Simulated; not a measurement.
**AlN: single-point calculation**

The run: single-point calculation of AlN (Fm-3m, 2 atoms in the cell). Method and program: DFT, PBE, paw_fr, spin-orbit coupling.

The structure derives from an entry of the Crystallography Open Database.

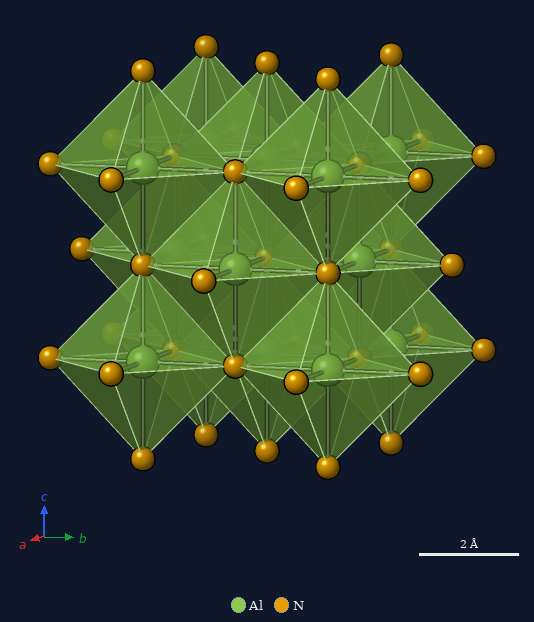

Figure 1. The structure (polyhedral view of the cell 4 times as large as that of the calculation, set on its symmetry axes, seen slightly off an axis; polyhedra are completed across the faces of the cell).

**The input**
```yaml
crystal:
  lattice:
    - [0.0, 1.9780005664, 1.9780005664]
    - [1.9780005664, 0.0, 1.9780005664]
    - [1.9780005664, 1.9780005664, 0.0]
  atoms:
    - { symbol: Al, position: [0.0, 0.0, 0.0] }
    - { symbol: "N", position: [0.5, 0.5, 0.5] }
basis:
  ecutwfc: 420
  ecutrho_ratio: 4
kpoints:
  mp_grid: { grid: [14, 14, 14] }
hamiltonian:
  xc: pbe
  pseudopotentials: { kind: paw_fr }
scf:
  occupations: { method: fermi_dirac, width: 0.05 }
output:
  forces: true
  stress: true
  write_density: true
  write_potential: true
  elf: true
  volumetric_format: npy
magnetization:
  noncollinear: true
  spin_orbit: true
```

Machine: 4 threads of Intel Xeon @ 2.50GHz (Skylake/Cascade Lake), 189 GiB of memory available, shared host.

Launch command:
```bash
dft run input.yaml --threads 4 --pin off --max-ram 9216MiB --backend cpu --events-out ev --progress --plain --runs-dir out
```

**What the program printed**
```
Engine: dft, x86_64-unknown-linux-gnu
Pseudopotentials: kind: paw_fr
Pseudopotential: Al, paw_fr, valence charge 3, recommended cutoff 420 eV (normal), Al.paw#standard-fr
Pseudopotential: N, paw_fr, valence charge 5, recommended cutoff 420 eV (normal), N.paw#standard-fr
Functional definition: PBE
  parameter kappa = 0.804
  parameter beta = 0.06672455060314922
  exchange = pbe_x(kappa = kappa, mu = beta*pi^2/3)
  correlation = pbe_c(beta = beta)
non-collinear run that drives no moment, with spin-orbit: no starting moment large enough to seed its density (crystal.atoms[].spin), no starting occupations that ask for one, no magnetisation constraint and no magnetic field, so the semilocal B_xc is pinned to zero
Crystal: 2 atoms, lattice volume = 15.478 Å³
Basis set: ecut = 420 eV, 307 PW (Γ), exchange–correlation on 40×40×40 points (8 copies of the dense FFT grid, shifted against one another)
Bands: 16, of which v1, the nominal top of the filled ones, is band 8 counted from 1 (7 counted from 0)
Symmetry: 48 space group operations + 48 with time reversal
Magnetic group: BNS 225.117 (UNI 1619), of the structure as read, at distance tolerance 2.5e-5 Å
k-points: 104 of 2744
Projection manifold: j_resolved (fully-relativistic pseudo-atomic orbitals)
Non-local potential: Al, projectors of the file, l = 0: 2, l = 1: 4, l = 2: 2
Non-local potential: N, projectors of the file, l = 0: 2, l = 1: 4, l = 2: 2
PAW form: soft (Blöchl's): semilocal exchange-correlation on the pseudo side does not see the compensation charge
PAW one-centre angular grid: Al, 110 points (default); XC on 64 Gauss nodes
PAW one-centre angular grid: N, 110 points (default); XC on 64 Gauss nodes
Initial density: superposition of atomic densities (chi_scale 0.1, normalization cell, long waves kept (reshape's long-wave potential 0.00 eV rms))
Initial wavefunctions: pseudopotential atomic-orbital guess
Functional: x = pbe(κ = 0.804, μ = 0.2195149727645171), c = pbe(β = 0.06672455060314922)
SCF iter   1: F=—  HF=-924.946220 eV  |F-HF|=—  |Δ(HF+E_count)|=         —  Δρ=1.45e-1  dr2=3.50e0  dr2_m=0.00e0 (ungated)  ethr=3.10e-3  |M|=0.00e0 ∫|m|=0.00e0 μB  |m|>n=0.0e0 m-floor=0.0e0 τ_xc=0.0e0  β_m=0.30  ⟨swp⟩=6.8  Hψ=7254  notcnv=0  defer=4
preconditioner: auto → none  [insulator: Δε(μ)=7.141 eV  Ē_g=18.484 eV  σ=0.050 eV  W_gap=1.00  n_scr=0 (ndim 8)  ℏωp=26.7 eV  f_vac=0.000  D(μ)=0.00/eV (n_scr^D=0)  ε∞_Penn≈3.1]
SCF iter   2: F=—  HF=-923.928261 eV  |F-HF|=—  |Δ(HF+E_count)|=    1.02e0  Δρ=4.89e-2  dr2=3.51e-1  dr2_m=0.00e0 (ungated)  ethr=3.10e-3  |M|=0.00e0 ∫|m|=0.00e0 μB  |m|>n=0.0e0 m-floor=0.0e0 τ_xc=0.0e0  β_m=0.36  ⟨swp⟩=2.7  Hψ=2010  notcnv=0  defer=334
SCF iter   3: F=—  HF=-923.827494 eV  |F-HF|=—  |Δ(HF+E_count)|=   1.01e-1  Δρ=2.59e-2  dr2=4.64e-2  dr2_m=0.00e0 (ungated)  ethr=3.10e-3  |M|=0.00e0 ∫|m|=0.00e0 μB  |m|>n=0.0e0 m-floor=0.0e0 τ_xc=0.0e0  β_m=0.63  ⟨swp⟩=2.2  Hψ=1239  notcnv=0  defer=334
SCF iter   4: F=—  HF=-923.816140 eV  |F-HF|=—  |Δ(HF+E_count)|=   1.14e-2  Δρ=1.11e-3  dr2=8.90e-5  dr2_m=0.00e0 (ungated)  ethr=5.80e-4  |M|=0.00e0 ∫|m|=0.00e0 μB  |m|>n=0.0e0 m-floor=0.0e0 τ_xc=0.0e0  β_m=0.67  ⟨swp⟩=2.0  Hψ=972  notcnv=0  defer=334
SCF iter   5: F=—  HF=-923.816128 eV  |F-HF|=—  |Δ(HF+E_count)|=   1.15e-5  Δρ=2.03e-4  dr2=1.97e-6  dr2_m=0.00e0 (ungated)  ethr=1.11e-6  |M|=0.00e0 ∫|m|=0.00e0 μB  |m|>n=0.0e0 m-floor=0.0e0 τ_xc=0.0e0  β_m=0.83  ⟨swp⟩=2.4  Hψ=1235  notcnv=0  defer=334
SCF iter   6: F=-923.816130 eV  HF=-923.816130 eV  |F-HF|=4.23e-8  |Δ(HF+E_count)|=   1.76e-6  Δρ=2.30e-5  dr2=7.78e-8  dr2_m=0.00e0 (ungated)  ethr=1.25e-9  |M|=0.00e0 ∫|m|=0.00e0 μB  |m|>n=0.0e0 m-floor=0.0e0 τ_xc=0.0e0  ⟨swp⟩=12.6  Hψ=6202  notcnv=0
SCF 1 converged in 6 iterations: F = -923.816130 eV  dr2 = 7.78e-8
  greatest PAW one-centre occupation: 0.789 electrons in one spin orbital (limit 2), on the N atom at site 1 (counted from 0), in its partial waves of l = 0
```

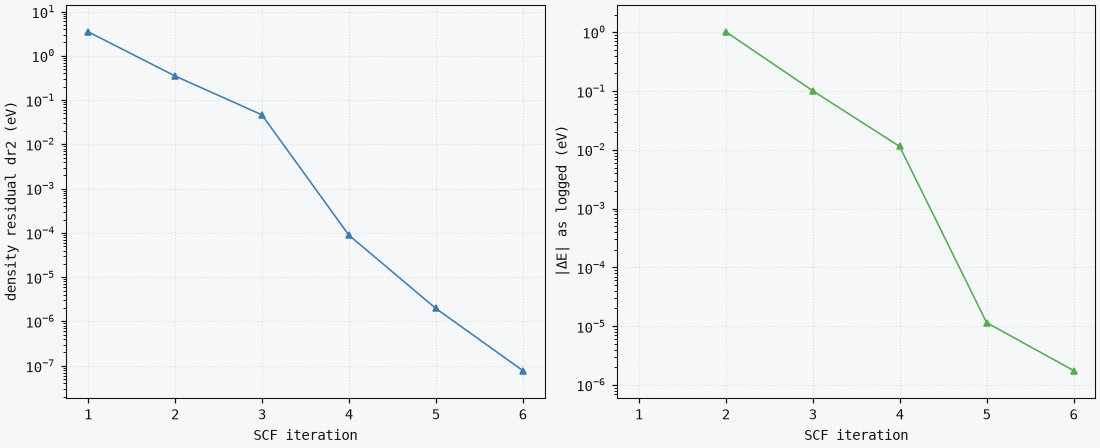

Figure 2. Convergence of the self-consistent field: density residual dr2 and size of the energy change against the SCF iteration. The residual falls at every step.

```
SCF converged after 6 iterations
Magnetization: |M| = 0.0000 μB,  M = (+0.0000, +0.0000, +0.0000) μB
Absolute magnetization: 0.0000 μB (∫|m|)
  site 0: m = (+0.0000, +0.0000, +0.0000) μB, |m| = 0.0000 μB  (R = 0.82 Å)
  site 1: m = (+0.0000, +0.0000, +0.0000) μB, |m| = 0.0000 μB  (R = 0.82 Å)
Free energy (F): -923.816130 eV
Harris-Foulkes:  -923.816130 eV  (|F-HF|=4.23e-8)
Internal energy: -923.816130 eV  (E = F + TS)
E sigma→0 (E₀):  -923.816130 eV
Fermi energy:    14.800296 eV
--- Per-component energies (eV) ---
  E_band       = 44.559815
  E_kinetic    = 166.498756
  E_local      = -162.770069  (includes V_loc(G=0)·N_el)
  E_nonlocal   = 54.848399
  E_hartree    = 60.337428
  E_xc         = -104.188098
  E_vxc        = -111.208906  (∫ρ·V_xc dr)
  E_paw        = -595.336699  (= ΣΔE_a)
  E_vpaw       = -23.479340  (= ΣTr[D̂ρ^β])
  E_aug_tail   = 0.000098  (compensation charges beyond the density's cutoff)
  E_ewald      = -343.205946
  E_smearing   = -0.000000  (= −TS)
  E_closure    = 0.000000  (closes the sum)
  Σ components = -923.816130   (vs F -923.816130, Δ=0.00e0)
--- Forces (eV/Å), atoms counted from 1 ---
  atom   1  Al    -0.00000000     0.00000000     0.00000000
  atom   2  N      0.00000000     0.00000000    -0.00000000
  max |Σ_I F_I| component: 4.32e-30 eV/Å
--- Stress (GPa, compression-positive) ---
       25.557900       0.000000       0.000000
        0.000000      25.557900      -0.000000
        0.000000      -0.000000      25.557900
  P = ⅓ Tr σ = 25.5579 GPa (255.579 kbar)
--- Band table (eV; the first three rows and the last of 104) ---
  k-point 0: bands = ["-5.9528", "-5.9528", "12.1744", "12.1744", "12.1998", "12.1998", "12.1998", "12.1998", "18.8284", "18.8284", "24.5073", "24.5073", "24.5073", "24.5073", "24.5088", "24.5088"]
  k-point 1: bands = ["-5.8413", "-5.8413", "11.6376", "11.6376", "12.1104", "12.1104", "12.1267", "12.1267", "19.1639", "19.1639", "23.9660", "23.9660", "24.6905", "24.6905", "24.6909", "24.6909"]
  k-point 2: bands = ["-5.5115", "-5.5115", "10.2875", "10.2875", "11.9162", "11.9162", "11.9317", "11.9317", "19.7350", "19.7350", "23.2951", "23.2951", "25.0850", "25.0850", "25.0885", "25.0885"]
  k-point 103: bands = ["-1.1976", "-1.1976", "5.6782", "5.6782", "6.6347", "6.6347", "8.1594", "8.1594", "20.7353", "20.7353", "22.1360", "22.1360", "24.2893", "24.2893", "25.6084", "25.6084"]
```

**File rho_z.tsv**
```
# z_ang	rho[e/angstrom^3]	m_x[e/angstrom^3]	m_y[e/angstrom^3]	m_z[e/angstrom^3]	m_norm[e/angstrom^3]
# format = dft-planar-average/11
# lattice	0.000000000	1.978000566	1.978000566
# lattice	1.978000566	0.000000000	1.978000566
# lattice	1.978000566	1.978000566	0.000000000
# sites	2
# site	13	0.000000000	0.000000000	0.000000000
# site	7	1.978000566	1.978000566	1.978000566
0.000000	2.123543e-1	0.000000e0	0.000000e0	0.000000e0	0.000000e0
0.139866	2.223764e-1	0.000000e0	0.000000e0	0.000000e0	0.000000e0
0.279732	2.528491e-1	0.000000e0	0.000000e0	0.000000e0	0.000000e0
0.419597	3.048684e-1	0.000000e0	0.000000e0	0.000000e0	0.000000e0
0.559463	3.794870e-1	0.000000e0	0.000000e0	0.000000e0	0.000000e0
0.699329	4.769522e-1	0.000000e0	0.000000e0	0.000000e0	0.000000e0
0.839195	5.930372e-1	0.000000e0	0.000000e0	0.000000e0	0.000000e0
0.979060	7.118975e-1	0.000000e0	0.000000e0	0.000000e0	0.000000e0
1.118926	8.091840e-1	0.000000e0	0.000000e0	0.000000e0	0.000000e0
1.258792	8.682521e-1	0.000000e0	0.000000e0	0.000000e0	0.000000e0
1.398658	8.872242e-1	0.000000e0	0.000000e0	0.000000e0	0.000000e0
1.538523	8.682521e-1	0.000000e0	0.000000e0	0.000000e0	0.000000e0
1.678389	8.091840e-1	0.000000e0	0.000000e0	0.000000e0	0.000000e0
1.818255	7.118975e-1	0.000000e0	0.000000e0	0.000000e0	0.000000e0
1.958121	5.930372e-1	0.000000e0	0.000000e0	0.000000e0	0.000000e0
2.097986	4.769522e-1	0.000000e0	0.000000e0	0.000000e0	0.000000e0
2.237852	3.794870e-1	0.000000e0	0.000000e0	0.000000e0	0.000000e0
2.377718	3.048684e-1	0.000000e0	0.000000e0	0.000000e0	0.000000e0
2.517584	2.528491e-1	0.000000e0	0.000000e0	0.000000e0	0.000000e0
2.657449	2.223764e-1	0.000000e0	0.000000e0	0.000000e0	0.000000e0
```

**File v_z.tsv**
```
# z_ang	v_es[eV]	v_tot[eV]	b_x[eV]	b_y[eV]	b_z[eV]
# format = dft-planar-average/11
# xc	pbe
# density_cutoff_ev	1680
# datasets	Al=:simpson_from_first_knot:soft	N=:simpson_from_first_knot:soft
# lattice	0.000000000	1.978000566	1.978000566
# lattice	1.978000566	0.000000000	1.978000566
# lattice	1.978000566	1.978000566	0.000000000
# sites	2
# site	13	0.000000000	0.000000000	0.000000000
# site	7	1.978000566	1.978000566	1.978000566
0.000000	5.640353e0	-5.874585e0	0.000000e0	0.000000e0	0.000000e0
0.139866	5.650936e0	-5.891250e0	0.000000e0	0.000000e0	0.000000e0
0.279732	5.673172e0	-5.947129e0	0.000000e0	0.000000e0	0.000000e0
0.419597	5.724560e0	-6.007866e0	0.000000e0	0.000000e0	0.000000e0
0.559463	5.602110e0	-6.269672e0	0.000000e0	0.000000e0	0.000000e0
0.699329	5.132156e0	-6.968472e0	0.000000e0	0.000000e0	0.000000e0
0.839195	4.456267e0	-8.025229e0	0.000000e0	0.000000e0	0.000000e0
0.979060	3.721641e0	-9.199216e0	0.000000e0	0.000000e0	0.000000e0
1.118926	3.008463e0	-1.024636e1	0.000000e0	0.000000e0	0.000000e0
1.258792	2.441629e0	-1.099726e1	0.000000e0	0.000000e0	0.000000e0
1.398658	2.217422e0	-1.128081e1	0.000000e0	0.000000e0	0.000000e0
1.538523	2.441629e0	-1.099726e1	0.000000e0	0.000000e0	0.000000e0
1.678389	3.008463e0	-1.024636e1	0.000000e0	0.000000e0	0.000000e0
1.818255	3.721641e0	-9.199216e0	0.000000e0	0.000000e0	0.000000e0
1.958121	4.456267e0	-8.025229e0	0.000000e0	0.000000e0	0.000000e0
2.097986	5.132156e0	-6.968472e0	0.000000e0	0.000000e0	0.000000e0
2.237852	5.602110e0	-6.269672e0	0.000000e0	0.000000e0	0.000000e0
2.377718	5.724560e0	-6.007866e0	0.000000e0	0.000000e0	0.000000e0
2.517584	5.673172e0	-5.947129e0	0.000000e0	0.000000e0	0.000000e0
2.657449	5.650936e0	-5.891250e0	0.000000e0	0.000000e0	0.000000e0
```

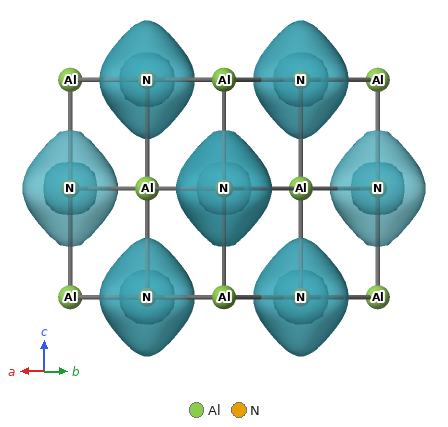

Figure 3. Isosurface of the electron localisation function at 0.75 (cyan), seen along [110]. Core shells and regions of very low density are left out. Sticks mark near contacts. The outline is the cell set on symmetry axes. Profiles from the grid: Al–N (1.98 Å): the ELF is about 0.80 at the midpoint. Core electrons are frozen (PAW), so the fields are smoothed inside the atomic spheres.

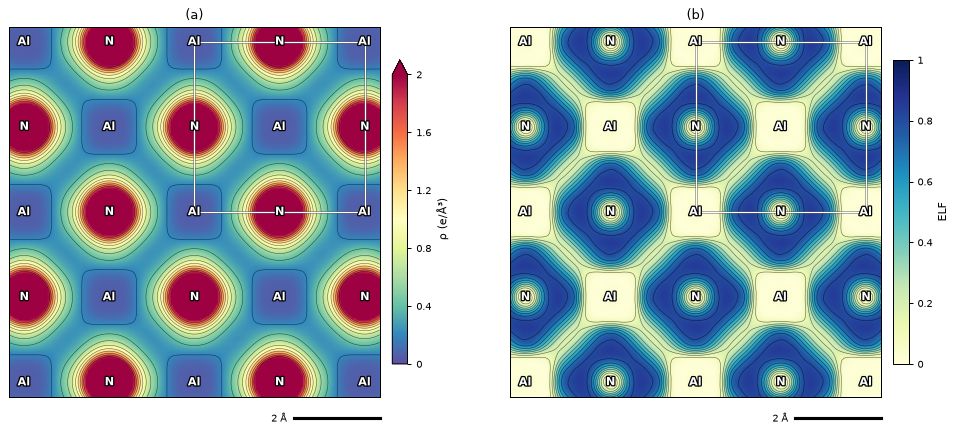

Figure 4. (a) valence pseudo-density; (b) electron localisation function on the (010) plane of the conventional cell. The section cuts through Al and N sites. Al–N (1.98 Å): ρ is about 0.57 e/Å³ halfway; the ELF is about 0.80 at the midpoint. Away from the nuclei the density in this plane falls to 0.22 e/Å³ at its lowest.

**Summary**

| quantity | value |
| --- | --- |
| outcome | converged |
| space group (tolerance 0.01 Å) | Fm-3m (225) |
| electrons treated | 8 |
| free energy | −923.8161 eV |
| Fermi energy | 14.800 eV |
| gap on the k-point mesh | 5.16 eV |
| net moment of the cell | 0.00 μB |
| integrated absolute moment | 0.00 μB |
| pressure | 25.56 GPa |
| largest force (length of the vector) | under 0.001 eV/Å |
| wall time | 5.3 s (CPU time 15 s) |
| peak memory | 0.4 GiB |

**Notes**

Settings chosen away from the usual ones: hamiltonian.pseudopotentials = {"kind": "paw_fr"}, magnetization = {"noncollinear": true, "spin_orbit": true}, scf.occupations.method = "fermi_dirac", scf.occupations.width = 0.05. The cell is under a pressure of 26 GPa at this level, so it is not at its equilibrium volume.
